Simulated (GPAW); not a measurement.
**How the form of the self-energy moves the gap of LiCl (Fm-3m)**

Wanted: the gap of LiCl (Fm-3m) under several approximations, with cost.

Calculated with GPAW 26.7.0; LDA and many-body steps on it, plane waves.

The database entry behind the starting cell differs from later determinations by our own check (0.1 to 0.3 % short, probably kX units), so it need not match the best structure at ambient conditions.

## (1) The starting structure

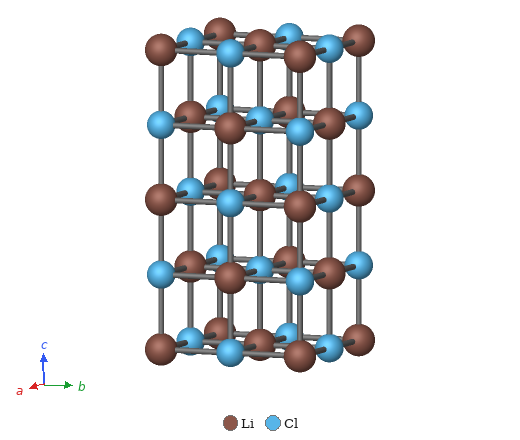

Start, viewed slightly off an axis; lithium brown, chlorine blue. 1×1×2 cells are drawn. This picture shows the conventional cell, with its axes. Some periodic images of atoms are drawn too.

Coordinates:

```cif
data_structure
_symmetry_space_group_name_H-M 'P 1'
_symmetry_Int_Tables_number 1
_cell_length_a 3.6271
_cell_length_b 3.6271
_cell_length_c 3.6271
_cell_angle_alpha 60.000
_cell_angle_beta 60.000
_cell_angle_gamma 60.000
_cell_volume 33.74
loop_
_atom_site_label
_atom_site_type_symbol
_atom_site_fract_x
_atom_site_fract_y
_atom_site_fract_z
_atom_site_occupancy
Li1 Li 0.00000 0.00000 0.00000 1
Cl2 Cl 0.50000 0.50000 0.50000 1
```

The cell and positions come from the Crystallography Open Database and are kept as given unless a step says otherwise.

## (2) Empty states on the mesh, 6×6×6 mesh, 117 bands

This step: GPAW 26.7.0; DFT, LDA, plane waves, PAW.

The sums over transitions need many empty states on a uniform mesh; this step solves for them.

Input file run.py:

```python
import json
import numpy as np
from gpaw.mpi import world
from gpaw import GPAW

calc = GPAW('gs.gpw').fixed_density(kpts={'size': (6, 6, 6), 'gamma': True},
    parallel={'domain': 1, 'band': 1},
    txt='nscf.txt')
calc.diagonalize_full_hamiltonian(nbands=117)
calc.write('full.gpw', mode='all')
res = {}
kpts = calc.get_ibz_k_points()
res['kpts'] = kpts
res['eigenvalues'] = [calc.get_eigenvalues(kpt=k) for k in range(len(kpts))]
res['n_electrons'] = calc.get_number_of_electrons()

if world.rank == 0:
    with open('result.json', 'w') as f:
        json.dump(res, f, default=lambda x: x.tolist())
```

Run with:

```sh
$ mpirun -n 4 gpaw python run.py
```

Numbers of over 12 decimals in the logs are rounded to 6 here.

Output:

```text
Diagonalizing LCAO Hamiltonian
Converting LCAO to pw mode
convergence criteria:
- Maximum integral of absolute [eigenst]ate change: 4e-08 eV^2 / valence electron
maximum number of iterations: 100

SCF iterations
|iter     |     time |      energy | eigst |  dens |
|iter:   1|  |             | +1.26 |       |
|iter:   2|  |             | -0.12 |       |
|iter:   3|  |             | +0.03 |       |
[...]
|iter:   9|  |             | -6.16 |       |
|iter:  10|  |             | -6.87 |       |
|iter:  11|  |             | -7.56c|       |
SCF steps: 11
  __  _  _
 | _ |_)|_||  |
 |__||  | ||/\| - 26.7.0

Input parameters:
  mode=PW(ecut=600.0),
  convergence={'density': 1e-06, 'bands': -3},
  gpts=array([21, 21, 21]),
  kpts=MonkhorstPack(size=(6, 6, 6), gamma=True),
  maxiter=100,
  nbands=11,
  occupations=Occupations(name='fermi-dirac', width=0.001, fixmagmom=False),
  parallel={'domain': 1, 'band': 1},
  xc=XC(name='LDA')
Matrix size: 1139x1139
# Writing to full.gpw (mode='all')
  [... matrices ...]

timing:  # [seconds]
  Total: 7.487  # ━━━━━━━━━━━━━━━━━━━━━━━━━━━━━━━━━━━━━━━━━━━━━━━━━━━━━━━━━━━
```

Elapsed: 12 s, on 4 MPI ranks of Arm Neoverse V1, shared host; peak memory 1.1 GiB.

This step gave:

| Item | Value |
| --- | --- |
| gap | 5.986 eV |
| k of the valence top | 0, 0, 0 |
| k of the conduction bottom | 0, 0, 0 |
| least direct gap | 5.986 eV |
| k points computed | 16 |
| lowest point of the top converged band, above the valence top | 120.6164 eV |

On this mesh the gap is 5.986 eV.

## (3) G0W0, Godby-Needs plasmon pole

G0W0 replaces the xc potential by the self-energy, built once from these orbitals. Only a window of levels is corrected, while the sums run over the empty bands that the input names.

This step: G0W0 with a vertex from the rALDA kernel on LDA, plane waves, PAW.

Input file run.py:

```python
import json
import numpy as np
from gpaw.mpi import world
from gpaw.response.g0w0 import G0W0

gw = G0W0('full.gpw',
    filename='gw',
    kpts=[0],
    bands=(2, 6),
    ecut=125,
    nbands=107,
    integrate_gamma='WS',
    ppa=True,
    xc='rALDA',
    fxc_mode=None,
    fxc_modes=['GWP', 'GWS', 'GWG'],
    do_GW_too=True)
gw.calculate()
res = {mode: {k: v for k, v in r.items() if k != 'sigma_eskwn'}
       for mode, r in gw.all_results.items()}

if world.rank == 0:
    with open('result.json', 'w') as f:
        json.dump(res, f, default=lambda x: x.tolist())
```

Run with:

```sh
$ mpirun -n 4 gpaw python run.py
```

Output:

```text
Using integrator: PointIntegrator
FrequencyGridDescriptor(from 0.000+0.000j to 0.000+27.211j eV, 2 points)
Nonperiodic BCs:  [False False False]
Using integrator: PointIntegrator
FrequencyGridDescriptor(from 0.000+0.000j to 0.000+27.211j eV, 2 points)
Nonperiodic BCs:  [False False False]
  ___  _ _ _
 |   || | | |
 | | || | | |
 |__ ||_____|
 |___|

BZ k-points: Symmetries present (total): 48

  [... matrices ...]
216 k-points: 6 x 6 x 6 Monkhorst-Pack grid + [1/12,1/12,1/12]
16 k-points in the irreducible part of the Brillouin zone
       k-points in crystal coordinates                weights
   0:     0.00000000    0.00000000    0.00000000          1/216
   1:     0.16666667    0.16666667    0.00000000          6/216
   2:     0.16666667    0.16666667    0.16666667          8/216
   3:     0.33333333    0.16666667    0.16666667         12/216
   4:     0.33333333    0.33333333   -0.33333333         12/216
   5:     0.33333333    0.33333333    0.00000000          6/216
   6:     0.33333333    0.33333333    0.16666667         24/216
   7:     0.33333333    0.33333333    0.33333333          8/216
   8:     0.50000000    0.33333333   -0.33333333         24/216
   9:     0.50000000    0.33333333   -0.16666667         12/216
          ...
  15:     0.50000000    0.50000000    0.50000000          4/216

Distributing spins, k-points and bands (1 x 1 x 4) over 4 processes
Number of blocks: 1

Quasi particle states:
k-points (IBZ indices): [0]
Band range: (2, 6)
  [... matrices ...]
Computational parameters:
Plane wave cut-off: 125 eV
Number of bands: 107
Coulomb cutoff: None
Broadening: 0.1 eV

fxc modes: GW, GWG, GWP, GWS
Kernel: rALDA
Using Godby-Needs plasmon-pole approximation:
  Fitting energy: i*E0, E0 = 1.000 Hartree
Summing all q:

Calculating screened Coulomb potential
No Coulomb truncation
FrequencyGridDescriptor(from 0.000+0.000j to 0.000+27.211j eV, 2 points)
Removing empty qpoint cache files...

Calculating chi0 body with:
    Ground state adapter containing:
    Number of spins: 1
    Number of kpoints: 216
    Number of irreducible kpoints: 16
    Number of completely occupied states: 4
    Number of partially occupied states: 4
    Occupied states memory: 0.565247 M / cpu

    Linear response parametrization:
    q_c: [1.3877787807814457e-17, 1.3877787807814457e-17, 1.3877787807814457e-17]
    Number of frequency points: 2
    Planewave cutoff: 125.0
    Number of bands: 107
    Number of planewaves: 113
    Broadening (eta): 1e-06
    comm.size: 4
    kncomm.size: 4
    blockcomm.size: 1

    Memory estimate of potentially large arrays:
        chi0_wGG: 0.389679 M / cpu
Integrating chi0 body.

Symmetries of q_c:
    Direct symmetries (Uq -> q): 48
    Indirect symmetries (TUq -> q): 0
In total 48 allowed symmetries.

  [... matrices ...]
16 groups of equivalent kpoints. 92.592593% reduction.

Integral kind: response function
Integrating chi0 head and wings.

Symmetries of q_c:
    Direct symmetries (Uq -> q): 48
    Indirect symmetries (TUq -> q): 0
In total 48 allowed symmetries.

  [... matrices ...]
16 groups of equivalent kpoints. 92.592593% reduction.

Integral kind: response function wings
Calculating rALDA kernel at 125.0 eV cutoff
q point 0 complete
q point 1 complete
q point 2 complete
q point 3 complete
q point 4 complete
q point 5 complete
q point 6 complete
q point 7 complete
q point 8 complete
q point 9 complete
q point 10 complete
[... the further q-points ...]

Results:
f:      Occupation numbers
eps:     KS-eigenvalues [eV]
vxc:     KS vxc [eV]
exx:     Exact exchange [eV]
sigma:   Self-energies [eV]
dsigma:  Self-energy derivatives
Z:       Renormalization factors
qp:      QP-energies [eV]

k-point 0 (0): (0.000, 0.000, 0.000)                GWP
band       f     eps     vxc     exx   sigma  dsigma       Z      qp
                                                                  GWP
   2   1.000   0.540 -17.233 -21.238   2.178  -0.258   0.795  -0.912
   3   1.000   0.540 -17.233 -21.238   2.178  -0.258   0.795  -0.912
   4   0.000   6.526 -11.280  -6.445  -3.651  -0.195   0.837   7.518
   5   0.000  12.163 -10.136  -4.520  -4.026  -0.208   0.828  13.480
                                                                  GWS
   2   1.000   0.540 -17.233 -21.238   2.409  -0.220   0.820  -0.768
   3   1.000   0.540 -17.233 -21.238   2.409  -0.220   0.820  -0.768
[...]
GWG
[...]
GW
[...]
3   1.000   0.540 -17.233 -21.238   2.122  -0.241   0.806  -0.978
   4   0.000   6.526 -11.280  -6.445  -3.466  -0.181   0.847   7.685
   5   0.000  12.163 -10.136  -4.520  -3.816  -0.188   0.842  13.678
```

Run time: 2.4 min. Hardware: 4 MPI ranks; peak memory 1.8 GiB.

Numbers from this step:

- gap with the vertex in the polarisability: 8.430 eV
- gap with the vertex in the self-energy: 8.945 eV
- gap with the vertex in both: 8.734 eV
- G0W0 gap on the points computed: 8.663 eV
- least direct G0W0 gap on the computed points: 8.663 eV
- Z at the valence top: 0.8060
- Z at the conduction bottom: 0.8469
- starting gap on the mesh: 5.986 eV
- k of the valence top: 0, 0, 0
- k of the conduction bottom: 0, 0, 0

The gap on the mesh goes from 5.99 eV to 8.66 eV, a correction of +2.68 eV.

## (4) G0W0 with rALDA vertex

run.py, as its differences from that of step 3:

```diff
@@ -9,4 +9,4 @@
     bands=(2, 6),
-    ecut=125,
-    nbands=107,
+    ecut=75,
+    nbands=49,
     integrate_gamma='WS',
@@ -14,5 +14,3 @@
     xc='rALDA',
-    fxc_mode=None,
-    fxc_modes=['GWP', 'GWS', 'GWG'],
-    do_GW_too=True)
+    fxc_mode='GWG')
 gw.calculate()
```

Run with:

```sh
$ mpirun -n 4 gpaw python run.py
```

Output:

```text
Using integrator: PointIntegrator
FrequencyGridDescriptor(from 0.000+0.000j to 0.000+27.211j eV, 2 points)
Nonperiodic BCs:  [False False False]
Using integrator: PointIntegrator
FrequencyGridDescriptor(from 0.000+0.000j to 0.000+27.211j eV, 2 points)
Nonperiodic BCs:  [False False False]
  ___  _ _ _
 |   || | | |
 | | || | | |
 |__ ||_____|
 |___|

BZ k-points: Symmetries present (total): 48

  [... matrices ...]
216 k-points: 6 x 6 x 6 Monkhorst-Pack grid + [1/12,1/12,1/12]
16 k-points in the irreducible part of the Brillouin zone
       k-points in crystal coordinates                weights
   0:     0.00000000    0.00000000    0.00000000          1/216
   1:     0.16666667    0.16666667    0.00000000          6/216
   2:     0.16666667    0.16666667    0.16666667          8/216
[...]
9:     0.50000000    0.33333333   -0.16666667         12/216
          ...
  15:     0.50000000    0.50000000    0.50000000          4/216

Distributing spins, k-points and bands (1 x 1 x 4) over 4 processes
Number of blocks: 1

Quasi particle states:
k-points (IBZ indices): [0]
Band range: (2, 6)
  [... matrices ...]
Computational parameters:
Plane wave cut-off: 75 eV
Number of bands: 49
Coulomb cutoff: None
Broadening: 0.1 eV

fxc modes: GWG
Kernel: rALDA
Using Godby-Needs plasmon-pole approximation:
  Fitting energy: i*E0, E0 = 1.000 Hartree
Summing all q:

Calculating screened Coulomb potential
No Coulomb truncation
FrequencyGridDescriptor(from 0.000+0.000j to 0.000+27.211j eV, 2 points)
Removing empty qpoint cache files...

Calculating chi0 body with:
    Ground state adapter containing:
    Number of spins: 1
    Number of kpoints: 216
    Number of irreducible kpoints: 16
    Number of completely occupied states: 4
    Number of partially occupied states: 4
    Occupied states memory: 0.565247 M / cpu

    Linear response parametrization:
    q_c: [1.3877787807814457e-17, 1.3877787807814457e-17, 1.3877787807814457e-17]
    Number of frequency points: 2
    Planewave cutoff: 75.0
    Number of bands: 49
    Number of planewaves: 59
    Broadening (eta): 1e-06
    comm.size: 4
    kncomm.size: 4
    blockcomm.size: 1

    Memory estimate of potentially large arrays:
        chi0_wGG: 0.106232 M / cpu
Integrating chi0 body.

Symmetries of q_c:
    Direct symmetries (Uq -> q): 48
    Indirect symmetries (TUq -> q): 0
In total 48 allowed symmetries.

  [... matrices ...]
16 groups of equivalent kpoints. 92.592593% reduction.

Integral kind: response function
Integrating chi0 head and wings.

Symmetries of q_c:
    Direct symmetries (Uq -> q): 48
    Indirect symmetries (TUq -> q): 0
In total 48 allowed symmetries.

  [... matrices ...]
16 groups of equivalent kpoints. 92.592593% reduction.

Integral kind: response function wings
Calculating rALDA kernel at 75.0 eV cutoff
q point 0 complete
q point 1 complete
q point 2 complete
[...]
q point 9 complete
q point 10 complete
[... the further q-points ...]

Results:
f:      Occupation numbers
eps:     KS-eigenvalues [eV]
vxc:     KS vxc [eV]
exx:     Exact exchange [eV]
sigma:   Self-energies [eV]
dsigma:  Self-energy derivatives
Z:       Renormalization factors
qp:      QP-energies [eV]

k-point 0 (0): (0.000, 0.000, 0.000)                GWG
band       f     eps     vxc     exx   sigma  dsigma       Z      qp
                                                                  GWG
   2   1.000   0.540 -17.233 -21.238   2.643  -0.229   0.814  -0.568
   3   1.000   0.540 -17.233 -21.238   2.643  -0.229   0.814  -0.568
   4   0.000   6.526 -11.280  -6.445  -3.013  -0.166   0.858   8.089
   5   0.000  12.163 -10.136  -4.520  -3.265  -0.177   0.850  14.161
```

Wall time 46 s (4 MPI ranks); peak memory 1.3 GiB.

This step gave:

```yaml
quasiparticle_gap_on_the_points_computed: 8.658 eV
least_direct_quasiparticle_gap_on_the_computed_points: 8.658 eV
z_at_the_valence_top: 0.8137
z_at_the_conduction_bottom: 0.8580
starting_gap_on_the_mesh: 5.986 eV
k_of_the_valence_top: 0, 0, 0
k_of_the_conduction_bottom: 0, 0, 0
```

Against G0W0 in GPAW (6×6×6 mesh, 107 bands, screening to 125 eV, Godby-Needs plasmon pole), the gap moves by −0.005 eV.

## (5) Side by side

Times are wall times on 4 MPI ranks of Arm Neoverse V1, shared host, good to a factor of about two.

```
                           run   mesh  bands  screening cutoff (eV)  DFT gap (eV)  gap on the mesh (eV)  direct (eV)     time
G0W0, Godby-Needs plasmon pole  6×6×6    107                    125         5.986                 8.663        8.663  2.4 min
        G0W0 with rALDA vertex  6×6×6     49                     75         5.986                 8.658        8.658     46 s
```

## (6) What came out

```json
{"G0W0, Godby-Needs plasmon pole": "8.663 eV", "G0W0 with rALDA vertex": "8.658 eV", "known limits": "not at the basis limit"}
```

In words: G0W0 with rALDA vertex: −0.005 eV against G0W0, Godby-Needs plasmon pole, at other bands or cutoff, so not like for like. With the rALDA kernel as a vertex the gap is 8.43 eV (in the polarisability), 8.95 eV (in the self-energy) and 8.73 eV (in both), against 8.66 eV without. Bands and cutoff are finite, so the gap is not at the basis limit. The miss can reach some tenths of an eV and take either sign; the mesh is an error of its own. These stock PAW sets were not made for GW. In the G0W0 runs levels were corrected at 1 k point alone, so a gap called «on the mesh» is the least over those, and an edge elsewhere would be missed.

[Paths, hosts, dates, memory and timing lines, banners, echoed tables and standing remarks are left out of the program output.]

[Logs are printed without paths, hosts, clocks, repeated set-up lines and the standing remarks that a program may print on its own settings, such as how far it seeks lower states.]

[Runs of the session that timed out or met a known fault of the program may be left out.]

[Hosts, paths, dates, database ids (printed as entryN), source tags and the programs' standing remarks are cut or masked in the printed files.]
